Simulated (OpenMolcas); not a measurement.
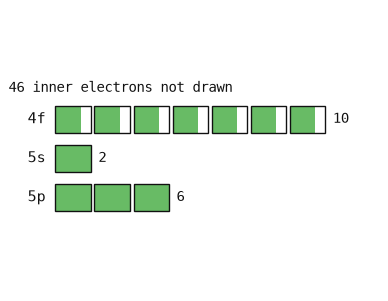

Figure 1. The outer shells of the leading configuration of the lowest level: a box for each of the 2l + 1 orbitals, shaded by the share of the shell that is filled, with the electron count at the right.

## Dy²⁺: multiconfigurational calculation (part 1 of 2)

- system: Dy²⁺, among 3 point charges of −0.5 e at 2.69 Å, trigonal planar (D3h), whose field is part of the energies.
- method: state-averaged CASSCF, active space 10 electrons in the shell 4f, basis ANO-RCC-VTZP, DKH2 scalar Hamiltonian, spin-orbit coupling by RASSI with atomic mean-field integrals (OpenMolcas)

## The input
```
&GATEWAY
Coord
1

Dy 0.0 0.0 0.0
Basis=ANO-RCC-VTZP
Group=NoSym
NoMove
AngMom=0.0 0.0 0.0
AMFI
XField
3 Angstrom 0
2.690000 0.000000 0.000000 -0.500000
-1.345000 2.329608 0.000000 -0.500000
-1.345000 -2.329608 0.000000 -0.500000
&SEWARD
&RASSCF
FileOrb=start.orb
Symmetry=1
Spin=5
nActEl=10 0 0
Inactive=27
Ras2=7
CIRoot=35 35 1
SDav=35
CIMx=300
Iter=120 100
PrWF=0.3
OrbListing=Nothing
MaxOrb=0
>>> COPY $Project.JobIph JOB001
&RASSCF
FileOrb=start.orb
Symmetry=1
Spin=3
nActEl=10 0 0
Inactive=27
Ras2=7
CIRoot=162 162 1
SDav=210
CIMx=300
Iter=120 100
PrWF=0.3
OrbListing=Nothing
MaxOrb=0
CIOnly
>>> COPY $Project.JobIph JOB002
&RASSCF
FileOrb=start.orb
Symmetry=1
Spin=1
nActEl=10 0 0
Inactive=27
Ras2=7
CIRoot=162 162 1
SDav=196
CIMx=300
Iter=120 100
PrWF=0.3
OrbListing=Nothing
MaxOrb=0
CIOnly
>>> COPY $Project.JobIph JOB003
&RASSI
NrOfJobIphs=3 33 106 31
1 2 3 4 5 6 7 8 9 10 11 12 13 14 15 16 17 18 19 20 21 22 23 24 25 26 27
28 29 30 31 32 33
1 2 3 4 5 6 7 8 9 10 11 12 13 14 15 16 17 18 19 20 21 22 23 24 25 26 27
28 29 30 31 32 33 34 35 36 37 38 39 40 41 42 43 44 45 46 47 48 49 50 51
52 53 54 55 56 57 58 59 60 61 62 63 64 65 66 67 68 69 70 71 72 73 74 75
76 77 78 79 80 81 82 83 84 85 86 87 88 89 90 91 92 93 94 95 96 97 98 99
100 101 102 103 104 105 106
1 2 3 4 5 6 7 8 9 10 11 12 13 14 15 16 17 18 19 20 21 22 23 24 25 26 27
28 29 30 31
IphNames
JOB001
JOB002
JOB003
EJob
SpinOrbit
DIPRint=1.0
SOCoupling=1000.0
Subsets=2
Property=9
'ANGMOM' 1 'ANGMOM' 2 'ANGMOM' 3 'MLTPL  1' 1 'MLTPL  1' 2 'MLTPL  1' 3
'AMFI' 1 'AMFI' 2 'AMFI' 3
SOProperty=3
'ANGMOM' 1 'ANGMOM' 2 'ANGMOM' 3
```

The file start.orb holds starting orbitals from an earlier step. A driver script formed the levels outside the program, from RASSI's spin-orbit matrix and the active-space energies, averaged over the components of each term or state.

Hardware: 1 thread of Arm Neoverse V2, 24 GiB of memory available, shared host.

Command:
```bash
OMP_NUM_THREADS=1 MOLCAS_MEM=2252 MOLCAS_PROJECT=a pymolcas a.inp > a.log  # once for each step of the input, in one work folder
```

## Log (extracts)
```
--- SEWARD ---
Basis set label: DY.ANO-RCC...8S7P5D3F2G1H.

      Electronic valence basis set:
      ------------------
      Associated Effective Charge  66.000000 au
      Associated Actual Charge     66.000000 au
      Nuclear Model: Point charge

      Shell  nPrim  nBasis  Cartesian Spherical Contaminant
         s      25       8        X
         p      22       7        X
         d      15       5                 X
         f      11       3                 X
         g       4       2                 X
         h       2       1                 X
                  Relativistic Douglas-Kroll-Hess integrals:
                    - DKH order of Hamiltonian: 2
                    - DKH order of Properties : 0
                  Atomic mean-field integrals
--- RASSCF ---
Wave function specifications:
      -----------------------------

      Number of closed shell electrons          54
      Number of electrons in active shells      10
      Max number of holes in RAS1 space          0
      Max nr of electrons in RAS3 space          0
      Number of inactive orbitals               27
      Number of active orbitals                  7
      Number of secondary orbitals              70
      Spin quantum number                      2.0
      State symmetry                             1
Orbital specifications:
      -----------------------

      Symmetry species                           1
                                                 a
      Frozen orbitals                            0
      Inactive orbitals                         27
      Active orbitals                            7
      RAS1 orbitals                              0
      RAS2 orbitals                              7
      RAS3 orbitals                              0
      Secondary orbitals                        70
      Deleted orbitals                           0
      Number of basis functions                104
      Number of CSFs                            35
      Number of root(s) required                35
      Iter CI   SX   CI       RASSCF       Energy    max ROT     max BLB   max BLB  Level Ln srch  Step   QN
          iter iter root      energy       change     param      element    value   shift minimum  type update
 Nr of preliminary CI iterations:   1
      Total energies have been shifted. Add               -12000.00 au
        1   1   13    0  -146.27239139    0.00E+00  -3.24E-02   31  65 1 -1.12E-01*  0.35   0.00    SX    NO
        2   1   13    0  -146.27222261    1.69E-04*  3.29E-02   34  68 1  1.22E-01*  0.14   0.00    SX    NO
        3   1   13    0  -146.26158898    1.06E-02*  4.05E-02   31  65 1 -1.56E-01*  0.40   0.00    SX    NO
        4   1   12    0  -146.25322378    8.37E-03*  4.85E-02   31  65 1  1.80E-01*  0.09   0.00    SX    NO
        5   1   13    0  -146.23075514    2.25E-02*  3.17E-02   31  65 1 -2.23E-01*  0.46   0.44    SX   YES
        6   1   12    0  -146.28792600   -5.72E-02*  4.87E-03   28  62 1  3.97E-02*  0.22   0.85    QN   YES
        7   1   11    0  -146.28987774   -1.95E-03*  9.07E-04   31  65 1 -5.31E-03*  0.26   0.90    QN   YES
        8   1    9    0  -146.28991246   -3.47E-05*  2.38E-04   24  37 1  4.29E-04*  0.25   1.02    QN   YES
        9   1    7    0  -146.28991298   -5.20E-07*  2.32E-04   34  49 1 -1.42E-04*  0.25   1.39    QN   YES
       10   1    7    0  -146.28991309   -1.19E-07* -1.20E-04   34  49 1 -6.06E-05   0.25   1.29    QN   YES
       11   1    6    0  -146.28991312   -2.19E-08* -4.76E-05   24  37 1 -3.86E-05   0.25   1.37    QN   YES
       12   1    6    0  -146.28991312   -3.83E-09  -8.89E-06   24  36 1  8.77E-06   0.25   1.17    QN   YES
      Convergence after 12 iterations
       13   1    6    0  -146.28991312   -2.55E-10  -8.89E-06   34  36 1  2.75E-06   0.25   1.17    QN   YES
      Natural orbitals and occupation numbers for root  1
      sym 1:   1.279318   1.669158   1.162882   1.787553   1.162882   1.669158   1.269050
      Natural orbitals and occupation numbers for root  2
      sym 1:   1.034012   1.579310   1.219273   1.780725   1.398752   1.420689   1.567238
      Natural orbitals and occupation numbers for root  3
      sym 1:   1.593184   1.592965   1.231126   1.406816   1.036613   1.768872   1.370424
::    RASSCF root number  1 Total energy: -12146.36481616
::    RASSCF root number  2 Total energy: -12146.36477179
::    RASSCF root number  3 Total energy: -12146.36477179
::    RASSCF root number  4 Total energy: -12146.36464890
::    RASSCF root number  5 Total energy: -12146.36464890
::    RASSCF root number  6 Total energy: -12146.36449305
::    RASSCF root number  7 Total energy: -12146.36444789
::    RASSCF root number  8 Total energy: -12146.36426639
::    RASSCF root number  9 Total energy: -12146.36426639
::    RASSCF root number 10 Total energy: -12146.36404840
::    RASSCF root number 11 Total energy: -12146.36404840
::    RASSCF root number 12 Total energy: -12146.36377677
::    RASSCF root number 13 Total energy: -12146.36377664
::    RASSCF root number 14 Total energy: -12146.29088330
::    RASSCF root number 15 Total energy: -12146.29086025
::    RASSCF root number 16 Total energy: -12146.28993955
::    RASSCF root number 17 Total energy: -12146.28992568
::    RASSCF root number 18 Total energy: -12146.28992568
::    RASSCF root number 19 Total energy: -12146.28941312
::    RASSCF root number 20 Total energy: -12146.28941312
::    RASSCF root number 21 Total energy: -12146.28922791
::    RASSCF root number 22 Total energy: -12146.24746174
::    RASSCF root number 23 Total energy: -12146.24745117
::    RASSCF root number 24 Total energy: -12146.24745117
::    RASSCF root number 25 Total energy: -12146.24742835
::    RASSCF root number 26 Total energy: -12146.24732249
::    RASSCF root number 27 Total energy: -12146.24732249
::    RASSCF root number 28 Total energy: -12146.24724625
::    RASSCF root number 29 Total energy: -12146.24724625
::    RASSCF root number 30 Total energy: -12146.24722362
--- RASSCF ---
Wave function specifications:
      -----------------------------

      Number of closed shell electrons          54
      Number of electrons in active shells      10
      Max number of holes in RAS1 space          0
      Max nr of electrons in RAS3 space          0
      Number of inactive orbitals               27
      Number of active orbitals                  7
      Number of secondary orbitals              70
      Spin quantum number                      1.0
      State symmetry                             1
Orbital specifications:
      -----------------------

      Symmetry species                           1
                                                 a
      Frozen orbitals                            0
      Inactive orbitals                         27
      Active orbitals                            7
      RAS1 orbitals                              0
      RAS2 orbitals                              7
      RAS3 orbitals                              0
      Secondary orbitals                        70
      Deleted orbitals                           0
      Number of basis functions                104
      Number of CSFs                           210
      Number of root(s) required               162
      Iter CI   SX   CI       RASSCF       Energy    max ROT     max BLB   max BLB  Level Ln srch  Step   QN
          iter iter root      energy       change     param      element    value   shift minimum  type update
 Nr of preliminary CI iterations:   1
        1   1    0    0-12146.18922101    0.00E+00   0.00E+00   30  64 1 -8.76E-03*  0.00   0.00    SX    NO
      Natural orbitals and occupation numbers for root  1
      sym 1:   1.397495   1.419977   1.469048   1.428252   1.469042   1.419977   1.396209
      Natural orbitals and occupation numbers for root  2
      sym 1:   1.397495   1.419977   1.469042   1.428252   1.469048   1.419977   1.396209
      Natural orbitals and occupation numbers for root  3
      sym 1:   1.404776   1.445666   1.403641   1.494623   1.403641   1.445666   1.401987
::    RASSCF root number  1 Total energy: -12146.27626262
::    RASSCF root number  2 Total energy: -12146.27626262
::    RASSCF root number  3 Total energy: -12146.27620044
::    RASSCF root number  4 Total energy: -12146.27620041
::    RASSCF root number  5 Total energy: -12146.27614548
::    RASSCF root number  6 Total energy: -12146.27614548
::    RASSCF root number  7 Total energy: -12146.27610389
::    RASSCF root number  8 Total energy: -12146.27610389
::    RASSCF root number  9 Total energy: -12146.27607786
::    RASSCF root number 10 Total energy: -12146.27607426
::    RASSCF root number 11 Total energy: -12146.27605969
::    RASSCF root number 12 Total energy: -12146.27605969
::    RASSCF root number 13 Total energy: -12146.27605166
::    RASSCF root number 14 Total energy: -12146.27605166
::    RASSCF root number 15 Total energy: -12146.27604930
::    RASSCF root number 16 Total energy: -12146.25195320
::    RASSCF root number 17 Total energy: -12146.25190363
::    RASSCF root number 18 Total energy: -12146.25190363
::    RASSCF root number 19 Total energy: -12146.25175815
::    RASSCF root number 20 Total energy: -12146.25175815
::    RASSCF root number 21 Total energy: -12146.25153195
::    RASSCF root number 22 Total energy: -12146.25151796
::    RASSCF root number 23 Total energy: -12146.25121418
::    RASSCF root number 24 Total energy: -12146.25121418
::    RASSCF root number 25 Total energy: -12146.25083923
::    RASSCF root number 26 Total energy: -12146.25083923
::    RASSCF root number 27 Total energy: -12146.24229771
::    RASSCF root number 28 Total energy: -12146.24224861
::    RASSCF root number 29 Total energy: -12146.24224861
::    RASSCF root number 30 Total energy: -12146.24211960
--- RASSCF ---
Wave function specifications:
      -----------------------------

      Number of closed shell electrons          54
      Number of electrons in active shells      10
      Max number of holes in RAS1 space          0
      Max nr of electrons in RAS3 space          0
      Number of inactive orbitals               27
      Number of active orbitals                  7
      Number of secondary orbitals              70
      Spin quantum number                      0.0
      State symmetry                             1
Orbital specifications:
      -----------------------

      Symmetry species                           1
                                                 a
      Frozen orbitals                            0
      Inactive orbitals                         27
      Active orbitals                            7
      RAS1 orbitals                              0
      RAS2 orbitals                              7
      RAS3 orbitals                              0
      Secondary orbitals                        70
      Deleted orbitals                           0
      Number of basis functions                104
      Number of CSFs                           196
      Number of root(s) required               162
      Iter CI   SX   CI       RASSCF       Energy    max ROT     max BLB   max BLB  Level Ln srch  Step   QN
          iter iter root      energy       change     param      element    value   shift minimum  type update
 Nr of preliminary CI iterations:   1
        1   1    0    0-12146.11445208    0.00E+00   0.00E+00   30  64 1 -1.49E-02*  0.00   0.00    SX    NO
      Natural orbitals and occupation numbers for root  1
      sym 1:   1.220628   1.492642   1.356693   1.862654   1.356693   1.492616   1.218074
      Natural orbitals and occupation numbers for root  2
      sym 1:   1.220628   1.492616   1.356693   1.862654   1.356693   1.492642   1.218074
      Natural orbitals and occupation numbers for root  3
      sym 1:   1.320527   1.311361   1.816988   1.107116   1.816908   1.311361   1.315737
::    RASSCF root number  1 Total energy: -12146.22308158
::    RASSCF root number  2 Total energy: -12146.22308158
::    RASSCF root number  3 Total energy: -12146.22271751
::    RASSCF root number  4 Total energy: -12146.22271751
::    RASSCF root number  5 Total energy: -12146.22241823
::    RASSCF root number  6 Total energy: -12146.22241797
::    RASSCF root number  7 Total energy: -12146.22216385
::    RASSCF root number  8 Total energy: -12146.22216385
::    RASSCF root number  9 Total energy: -12146.22194803
::    RASSCF root number 10 Total energy: -12146.22194803
::    RASSCF root number 11 Total energy: -12146.22178691
::    RASSCF root number 12 Total energy: -12146.22175320
::    RASSCF root number 13 Total energy: -12146.22163637
::    RASSCF root number 14 Total energy: -12146.22163637
::    RASSCF root number 15 Total energy: -12146.22155417
::    RASSCF root number 16 Total energy: -12146.22155417
::    RASSCF root number 17 Total energy: -12146.22152618
::    RASSCF root number 18 Total energy: -12146.20606318
::    RASSCF root number 19 Total energy: -12146.20606318
::    RASSCF root number 20 Total energy: -12146.20603306
::    RASSCF root number 21 Total energy: -12146.20586427
::    RASSCF root number 22 Total energy: -12146.20586427
::    RASSCF root number 23 Total energy: -12146.19432240
::    RASSCF root number 24 Total energy: -12146.19419389
::    RASSCF root number 25 Total energy: -12146.19419389
::    RASSCF root number 26 Total energy: -12146.19382347
::    RASSCF root number 27 Total energy: -12146.19382347
::    RASSCF root number 28 Total energy: -12146.19328523
::    RASSCF root number 29 Total energy: -12146.19327120
::    RASSCF root number 30 Total energy: -12146.19270522
```

(Continued in part 2.) Outcome of the run: converged.

The OpenMolcas run behind this took 78 s on one thread of Arm Neoverse V2. The machine was shared, so the time is rough.
